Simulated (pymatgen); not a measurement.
# X-ray and neutron powder patterns of AgCNO

AgCNO in the monoclinic space group P2₁/m; a = 3.416 Å, b = 6.372 Å, c = 5.473 Å and α = 90.0°. The two patterns below are simulations from the same structure, for Cu Kα₁ radiation (1.5406 Å) and neutrons of 1.494 Å (without magnetic scattering). The axis Q = 4π sin θ/λ doesn’t depend on the wavelength, so lines of the same planes stand at the same place.

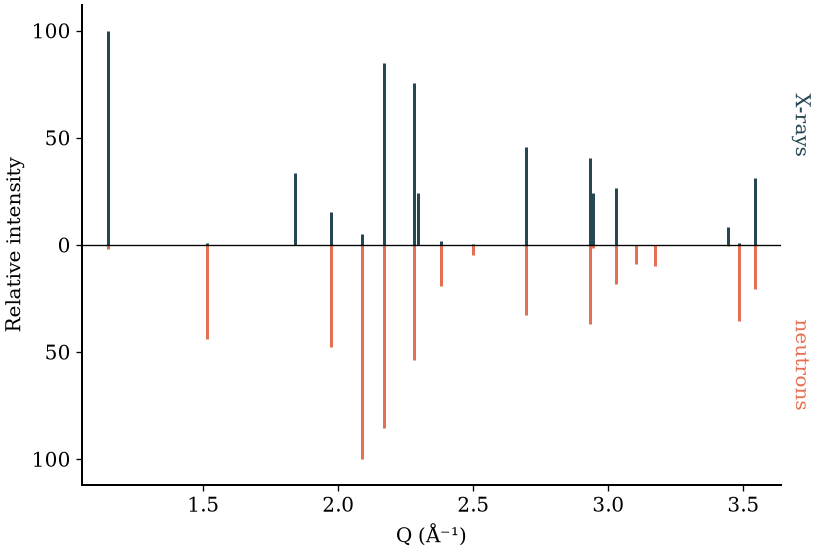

In the range that both cover, (001) (d = 5.473 Å) is the strongest line with X-rays and (110) (d = 3.011 Å) with neutrons. (110) goes from 5 % with X-rays to 100 % with neutrons. (001) goes from 100 % with X-rays to 2 % with neutrons. X-rays scatter from electrons, so Ag with 47 of them outweighs C with 6, and the atoms' scattering falls off towards high Q. Neutrons scatter from nuclei, without such a fall-off, and with scattering lengths that have nothing to do with the number of electrons: 5.9 fm for Ag, 5.8 fm for O, 9.4 fm for N and 6.6 fm for C. The X-ray pattern was computed with the atoms at rest, the neutron pattern with B factors of 0.5 to 0.9 Å². Both patterns are scaled to their strongest line in the range shown; lines under about 0.5 % are missing.

Wall times of the underlying runs (pymatgen, AgCNO), all on 1 thread of Arm Neoverse V1, shared host:

| run | wall time |
| --- | --- |
| X-ray powder pattern | 1.4 s |
| neutron powder pattern | 1.4 s |
